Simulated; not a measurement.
# Quasiparticle gap of InSe (layers cut from the bulk crystal), part 2 of 2

Aim: the quasiparticle gap of InSe (layers cut from the bulk crystal), starting from PBE.

PBE, then G0W0 on it, plane waves, PAW. Known limits of the many-body steps: not at the basis limit; coarse mesh for a sheet; no spin-orbit coupling.

So far. Step 3 (The PBE band structure): The gap is indirect, with the least direct gap 0.07 eV higher.

## 4. One-shot GW

G0W0 replaces the xc potential by the self-energy, built once from these orbitals. Only a window of levels is corrected, while the sums run over the empty bands that the input names.

This step: G0W0 on PBE, plane waves, PAW.

File input.yaml:

```yaml
crystal:
  lattice:
    - [4.0283608186, 0.0, 0.0]
    - [-2.0141804093, 3.4886628045, 0.0]
    - [0.0, 0.0, 34.0]
  atoms:
    - { symbol: Se, position: [0.3333333333, 0.6666666667, 0.4208345916] }
    - { symbol: In, position: [0.6666666667, 0.3333333333, 0.4589064024] }
    - { symbol: In, position: [0.6666666667, 0.3333333333, 0.5410935976] }
    - { symbol: Se, position: [0.3333333333, 0.6666666667, 0.5791654084] }
  periodic: [true, true, false]
kpoints:
  mp_grid: { grid: [6, 6, 1] }
hamiltonian:
  xc: pbe
scf:
  occupations: { method: fixed }
  convergence: { dr2_threshold: 1.0e-10 }
gw:
  n_empty_bands: 776
  ecut_chi: 80.0
  qp_bands: [v2, c2]
  qp_kpoints: band_edges
  screening: { model: contour_deformation }
```

Started as:

```sh
dft run input.yaml --threads 3 --pin off --max-ram 92160MiB --backend cuda --events-out ev --progress --plain --runs-dir out --devices 1 --max-vram 13GiB  # rebuilt from the run's record
```

Numbers of over 12 decimals in the logs are rounded to 6 here.

What it wrote:

```text
GPUs: using 1 of 1 available (devices: 1).
[...]
GPU FFT provider: cuFFT
GPU libraries: cuBLAS 13.8.2, cuFFT 12.4.0, cuSOLVER 12.3.4
Crystal: 4 atoms, lattice volume = 477.822 Å³
Basis set: ecut = 420 eV, 9353 PW (Γ)
Bands: 35, of which v1, the nominal top of the filled ones, is band 29 counted from 1 (28 counted from 0)
Symmetry: 12 space group operations
[...]
k-points: 7 of 36 (time reversal used)
[...]
GPU buffer pool allocated for 174960 grid points (all kernels)
[...]
SCF iter   1: F=—  HF=-22135.921318 eV  |F-HF|=—  |Δ(HF+E_count)|=         —  Δρ=1.03e-3  dr2=1.07e-2  ethr=1.77e-3  ⟨swp⟩=6.9  Hψ=996  notcnv=0  defer=28
[...]
SCF iter   9: F=-22135.920506 eV  HF=-22135.920506 eV  |F-HF|=2.84e-10  |Δ(HF+E_count)|=   4.95e-9  Δρ=1.13e-7  dr2=4.71e-11  ethr=1.00e-12  ⟨swp⟩=19.7  Hψ=1443  notcnv=0
SCF 1 converged in 9 iterations: F = -22135.920506 eV  dr2 = 4.71e-11
[...]
the band table was solved once the SCF had ended and its energy, with any forces and stress, was formed, with the checks that follow a solve (1296 applications of the Hamiltonian). They found nothing against the state; the energy, forces and stress were not computed again (output.eigenvalues in the input reference)
[...]
G₀W₀ screening: q 1/7
[... further progress lines ...]
SCF converged after 9 iterations
Free energy (F): -22135.920506 eV
[...]
Internal energy: -22135.920506 eV  (E = F + TS)
E sigma→0 (E₀):  -22135.920506 eV
Fermi energy:    -5.989695 eV
[...]
--- Band table (eV; the first three rows and the last of 7) ---
  k-point 0: bands = [... 25 lower, -6.4380, -6.3644, -6.3644, -6.0582, -4.3649, -3.1480, -0.9145 (-0.9145°), -0.9145 (-0.9145°), ... 2 higher]
  k-point 1: bands = [... 25 lower, -7.3828, -6.7430, -6.6352, -5.9897, -3.4505, -2.4826, -1.5786 (-1.5786°), -0.7128 (-0.7128°), ... 2 higher]
  k-point 2: bands = [... 25 lower, -7.6798, -7.2543, -7.0964, -6.3291, -3.4726, -3.3491, -1.4467, -1.1607, ... 2 higher]
  k-point 6: bands = [... 25 lower, -8.7162, -7.7044, -7.2465, -7.0576, -3.4140, -2.8801, -1.9427, -0.9336, ... 2 higher]
  ° read free of the cell's end (the report's vacuum.weakly_bound_levels)
--- G₀W₀: contour deformation, 7 samples at zero and on the imaginary axis and 2 off it, 36 q-points, 776 empty bands' worth ---
  eigenvalues of the whole cell's RPA ε∞ on this k-mesh (on a slab, of 1 + 4πα/V) = 1.2069, 2.7271, 2.7271; static W/v taken at q = 0 is 0.544760
  gw.qp_kpoints: band_edges: 6 of 7 stored k-points solved, in 1 pass; an edge of the gap read off the rows below is read off those points alone
    valence top: of the k-points left out ik 5 came nearest to being solved in a further pass, in band 29 (counted from 1, as in the quasiparticle table): it holds the edge there only if its correction is more favourable than any solved in that band by at least 0.709 eV; those differ by 0.076 eV
    conduction bottom: of the k-points left out ik 5 came nearest to being solved in a further pass, in band 30 (counted from 1, as in the quasiparticle table): it holds the edge there only if its correction is more favourable than any solved in that band by at least 0.962 eV; those differ by 0.359 eV
    ik  band        ε_KS         Σx   Σc(E_QP)       V_xc       Z   E_QP_lin       E_QP  E_QP is
     0    28     -6.3644   -17.9149     1.6353   -15.6139  0.7363    -7.0424    -7.0299  root
     0    29     -6.0582   -15.2784     1.2550   -13.2962  0.7417    -6.8000    -6.7854  root
     0    30     -4.3649    -9.9051    -2.8587   -13.2426  0.7723    -3.8819    -3.8861  root
     0    31     -3.1480    -8.1287    -3.4704   -12.1055  0.7773    -2.6366    -2.6416  root
     1    28     -6.6352   -17.7022     1.7171   -15.2952  0.7335    -7.3393    -7.3251  root
     1    29     -5.9897   -15.5535     1.2430   -13.5818  0.7435    -6.7328    -6.7185  root
     1    30     -3.4505   -10.6466    -3.1217   -14.3401  0.7610    -2.8713    -2.8787  root
     1    31     -2.4826    -7.4130    -3.6109   -11.4969  0.7685    -2.0034    -2.0096  root
     2    28     -7.0964   -17.4281     1.8784   -14.8244  0.7275    -7.8391    -7.8218  root
     2    29     -6.3291   -15.5853     1.2672   -13.5737  0.7426    -7.0892    -7.0735  root
     2    30     -3.4726    -7.1534    -3.2000   -10.7083  0.7753    -3.1150    -3.1178  root
     2    31     -3.3491   -10.1686    -3.3421   -14.0995  0.7629    -2.7522    -2.7604  root
     3    28     -7.2986   -17.3250     1.9504   -14.6366  0.7247    -8.0555    -8.0365  root
     3    29     -6.9117   -14.9345     1.3635   -12.7843  0.7394    -7.7183    -7.6984  root
     3    30     -3.6647    -9.8285    -3.2617   -13.6456  0.7684    -3.1027    -3.1094  root
     3    31     -3.6575    -7.8328    -3.0413   -11.2148  0.7715    -3.3142    -3.3167  root
     4    28     -7.3277   -17.0662     1.8973   -14.4342  0.7241    -8.0819    -8.0624  root
     4    29     -6.1154   -15.7862     1.2596   -13.7954  0.7433    -6.8611    -6.8465  root
     4    30     -2.9336   -11.0079    -3.4371   -15.0950  0.7527    -2.2723    -2.2836  root
     4    31     -2.6511    -7.5431    -3.3855   -11.3314  0.7657    -2.2442    -2.2484  root
     6    28     -7.2465   -16.8278     2.1537   -13.9260  0.7078    -8.0190    -7.9945  root
     6    29     -7.0576   -14.8603     1.2710   -12.7865  0.7465    -7.8797    -7.8604  root
     6    30     -3.4140    -6.9279    -3.0834   -10.3020  0.7731    -3.1215    -3.1234  root
     6    31     -2.8801   -10.3925    -3.5421   -14.5777  0.7587    -2.2265    -2.2370  root
```

The job ended after 35 s (1 × NVIDIA H100 80GB HBM3 (shared by 6 runs) with 3 threads of AMD EPYC 7R13 (Zen 3), shared host; peak memory 2.9 GiB; 42 s of CPU time).

This step gave:

| Item | Value |
| --- | --- |
| bands summed | 805 |
| plane waves in the screening matrix | 727 |
| q-points in the mesh | 36 |
| G0W0 gap on the mesh | 2.832 eV |
| k of the valence top | 0, 0.1667, 0 |
| k of the conduction bottom | 0, 0, 0 |
| starting gap on the mesh | 1.625 eV |
| Z at the valence top | 0.7435 |
| Z at the conduction bottom | 0.7723 |
| least direct G0W0 gap on the computed points | 2.899 eV |

The gap on the mesh goes from 1.62 eV to 2.83 eV, a correction of +1.21 eV. Between the two edge states, bare exchange in place of the xc potential would open the gap by 5.31 eV, and correlation takes back 4.10 eV.

Limits: finite bands, cutoff and mesh; coarse mesh for a sheet; no spin-orbit coupling. v1 is the top filled band, c1 the lowest empty one. The levels before and after the correction (eV, zero at the valence-band top of each column):

|  | conduction bottom | valence top |
| --- | --- | --- |
| Kohn-Sham | 1.62 | 0.00 |
| G0W0 | 2.83 | 0.00 |

|  | level | occupation | energy (eV) |
| --- | --- | --- | --- |
| Kohn-Sham | Γ v2 | 2 | -0.375 |
| Kohn-Sham | Γ v1 | 2 | -0.069 |
| Kohn-Sham | Γ c1 | 0 | 1.625 |
| Kohn-Sham | Γ c2 | 0 | 2.842 |
| Kohn-Sham | (0 0.167 0) v2 | 2 | -0.646 |
| Kohn-Sham | (0 0.167 0) v1 | 2 | 0.000 |
| Kohn-Sham | (0 0.167 0) c1 | 0 | 2.539 |
| Kohn-Sham | (0 0.167 0) c2 | 0 | 3.507 |
| G0W0 | Γ v2 | 2 | -0.311 |
| G0W0 | Γ v1 | 2 | -0.067 |
| G0W0 | Γ c1 | 0 | 2.832 |
| G0W0 | Γ c2 | 0 | 4.077 |
| G0W0 | (0 0.167 0) v2 | 2 | -0.607 |
| G0W0 | (0 0.167 0) v1 | 2 | 0.000 |
| G0W0 | (0 0.167 0) c1 | 0 | 3.840 |
| G0W0 | (0 0.167 0) c2 | 0 | 4.709 |

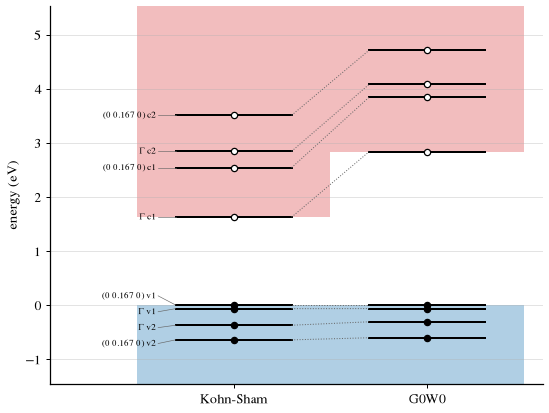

Levels before and after the correction. Shaded: valence and conduction bands. Filled marks are occupied levels, open marks empty ones.

How the two edges are built up, in eV (the quasiparticle level is the starting level plus Σx plus Σc less Vxc):

| run | edge | start | Σx | Σc | Vxc | Z | QP |
| --- | --- | --- | --- | --- | --- | --- | --- |
| G0W0 | valence top | -5.99 | -15.55 | 1.24 | -13.58 | 0.74 | -6.72 |
| G0W0 | conduction bottom | -4.36 | -9.91 | -2.86 | -13.24 | 0.77 | -3.89 |

## 5. What spin-orbit coupling does to the gap

The many-body steps leave out spin-orbit coupling, so its effect is taken from a two-component run, with twice the bands.

This step: DFT, PBE with spin-orbit coupling, plane waves, PAW.

input.yaml, the sections that differ from step 4:

```yaml
kpoints:
  mp_grid: { grid: [6, 6, 1] }
  band_path:
    path:
      - [0, 0, 0]
      - [0.5, 0, 0]
      - [0.3333333333333, 0.3333333333333, 0]
      - [0, 0, 0]
    npoints: 10
scf:
  occupations: { method: fixed }
  n_extra_bands: 10
magnetization:
  noncollinear: true
  spin_orbit: true
output:
  eigenvalues: true
  forces: true
  stress: true
# crystal, hamiltonian: as in step 4
# gw: removed
```

What it wrote:

```text
[...]
GPUs: using 1 of 1 available (devices: 1).
[...]
non-collinear run that drives no moment, with spin-orbit: no starting moment large enough to seed its density (crystal.atoms[].spin), no starting occupations that ask for one, no magnetisation constraint and no magnetic field, so the semilocal B_xc is pinned to zero
[...]
GPU FFT provider: cuFFT
GPU libraries: cuBLAS 13.8.2, cuFFT 12.4.0, cuSOLVER 12.3.4
Crystal: 4 atoms, lattice volume = 477.822 Å³
Basis set: ecut = 420 eV, 9353 PW (Γ), exchange–correlation on 54×54×480 points (8 copies of the dense FFT grid, shifted against one another)
Bands: 68, of which v1, the nominal top of the filled ones, is band 58 counted from 1 (57 counted from 0)
Symmetry: 12 space group operations + 12 with time reversal
[...]
k-points: 7 of 36 (time reversal used)
Projection manifold: j_resolved (fully-relativistic pseudo-atomic orbitals)
[...]
GPU buffer pool allocated for 174960 grid points (all kernels)
[...]
SCF iter   1: F=—  HF=-22140.564489 eV  |F-HF|=—  |Δ(HF+E_count)|=         —  Δρ=1.49e-2  dr2=2.02e0  dr2_m=0.00e0 (ungated)  ethr=3.10e-3  |M|=0.00e0 ∫|m|=0.00e0 μB  |m|>n=0.0e0 m-floor=0.0e0 τ_xc=0.0e0  β_m=0.30  ⟨swp⟩=7.6  Hψ=2357  notcnv=0  defer=42
[...]
spin=Noncollinear: Resta preconditioning applied to the charge; magnetization (m_x, m_y, m_z) channels mix plain (no charge-response kernel on spin).
SCF iter   2: F=—  HF=-22140.138031 eV  |F-HF|=—  |Δ(HF+E_count)|=   4.26e-1  Δρ=8.71e-3  dr2=4.23e-1  dr2_m=0.00e0 (ungated)  ethr=3.10e-3  |M|=0.00e0 ∫|m|=0.00e0 μB  |m|>n=0.0e0 m-floor=0.0e0 τ_xc=0.0e0  β_m=0.39  ⟨swp⟩=2.7  Hψ=612  notcnv=0  defer=42
[...]
SCF iter   9: F=-22140.094293 eV  HF=-22140.094293 eV  |F-HF|=3.14e-9  |Δ(HF+E_count)|=   5.21e-9  Δρ=1.88e-6  dr2=1.30e-8  dr2_m=0.00e0 (ungated)  ethr=1.72e-10  |M|=0.00e0 ∫|m|=0.00e0 μB  |m|>n=0.0e0 m-floor=0.0e0 τ_xc=0.0e0  ⟨swp⟩=24.0  Hψ=3457  notcnv=0
SCF 1 converged in 9 iterations: F = -22140.094293 eV  dr2 = 1.30e-8
[...]
SCF converged after 9 iterations
Magnetization: |M| = 0.0000 μB,  M = (+0.0000, +0.0000, +0.0000) μB
Absolute magnetization: 0.0000 μB (∫|m|)
  site 0: m = (+0.0000, +0.0000, +0.0000) μB, |m| = 0.0000 μB  (R = 1.10 Å)
  site 1: m = (+0.0000, +0.0000, +0.0000) μB, |m| = 0.0000 μB  (R = 1.10 Å)
  site 2: m = (+0.0000, +0.0000, +0.0000) μB, |m| = 0.0000 μB  (R = 1.10 Å)
  site 3: m = (+0.0000, +0.0000, +0.0000) μB, |m| = 0.0000 μB  (R = 1.10 Å)
Free energy (F): -22140.094293 eV
[...]
Internal energy: -22140.094293 eV  (E = F + TS)
E sigma→0 (E₀):  -22140.094293 eV
Fermi energy:    -5.963052 eV
[...]
--- Forces (eV/Å), atoms counted from 1 ---
  atom   1  Se     0.00000000     0.00000000    -0.06981667
  atom   2  In     0.00000000    -0.00000000    -0.05500733
  atom   3  In     0.00000000    -0.00000000     0.05500733
  atom   4  Se     0.00000000     0.00000000     0.06981667
  max |Σ_I F_I| component: 1.62e-17 eV/Å
--- 2D stress c σ (N/m, compression-positive) ---
        1.077867       0.000000       0.000000
        0.000000       1.077867       0.000000
        0.000000       0.000000       0.000000
  P = ½ c Tr σ = 1.0779 N/m
--- Band table (eV; the first three rows and the last of 7) ---
  k-point 0: bands = [... 54 lower, -6.2195, -6.2195, -5.9907, -5.9907, -4.3566, -4.3566, -3.1553, -3.1553, ... 6 higher]
  k-point 1: bands = [... 54 lower, -6.6424, -6.6424, -5.9631, -5.9631, -3.4425, -3.4425, -2.4929, -2.4929, ... 6 higher]
  k-point 2: bands = [... 54 lower, -7.1093, -7.1093, -6.3110, -6.3110, -3.4750, -3.4750, -3.3385, -3.3385, ... 6 higher]
  k-point 6: bands = [... 54 lower, -7.2767, -7.2203, -7.1003, -7.0068, -3.4193, -3.3955, -2.9460, -2.8090, ... 6 higher]
  ° read free of the cell's end (the report's vacuum.weakly_bound_levels)
```

Run time: 11 s. Hardware: 1 × NVIDIA H100 80GB HBM3 (shared by 6 runs) with 3 threads; peak memory 1.8 GiB; 12 s of CPU time.

Numbers from this step:

- filled bands: 58
- gap: 1.599 eV
- valence top at: k = (0.067, 0.067, 0.000)
- conduction bottom at: Γ
- least direct gap: 1.634 eV
- cell height: 34 Å
- thickness between outer atoms: 5.383 Å
- ionisation potential (top face): 5.955 eV
- electron affinity (top face): 4.357 eV

The gap stands −0.02 eV against PBE.

With spin-orbit coupling the PBE gap goes from 1.622 eV to 1.599 eV, a change of −0.023 eV, read at the same corners and edge points and on the mesh. Added to the G0W0 gap, 2.829 eV (2.832 eV on the mesh, less 0.003 eV for edges off it), it gives 2.807 eV.

## 6. Summary of results

```
PBE gap                    : 1.62 eV, indirect
G0W0 gap on the mesh       : 2.83 eV, from k = (0.000, 0.167, 0.000) to k = Γ
with the spin-orbit change : 2.81 eV
GW settings                : 6×6×1 mesh, 776 empty bands, screening to 80 eV
known limits               : not at the basis limit; coarse mesh for a sheet
```

In words: The correction moves the gap on the mesh from 1.62 eV to 2.83 eV (+1.21 eV): the valence edge shifts by −0.73 eV and the conduction edge by +0.48 eV on the run's own scale; in a sheet such absolute shifts are far from their band limit. Z is 0.74 and 0.77 at the edges, as usual for well-defined quasiparticles. The GW step took 35 s, about 2.9 times the 12 s of the PBE step. Bands and cutoff are finite, so the gap is not at the basis limit. The miss can reach some tenths of an eV and take either sign; the mesh is an error of its own. The mesh in the plane is coarse for a sheet; gap and any exciton binding can still move on denser ones.

[Paths, hosts, dates, memory and timing lines, banners, echoed tables and standing remarks are left out of the program output.]

[Logs are printed without paths, hosts, clocks, repeated set-up lines and the standing remarks that a program may print on its own settings, such as how far it seeks lower states.]

[Runs of the session that timed out or met a known fault of the program may be left out.]

[Cells called generated may have been cut or substituted from an entry of the Crystallography Open Database or the Materials Project.]

[Hosts, paths, dates, database ids (printed as entryN), source tags and the programs' standing remarks are cut or masked in the printed files.]
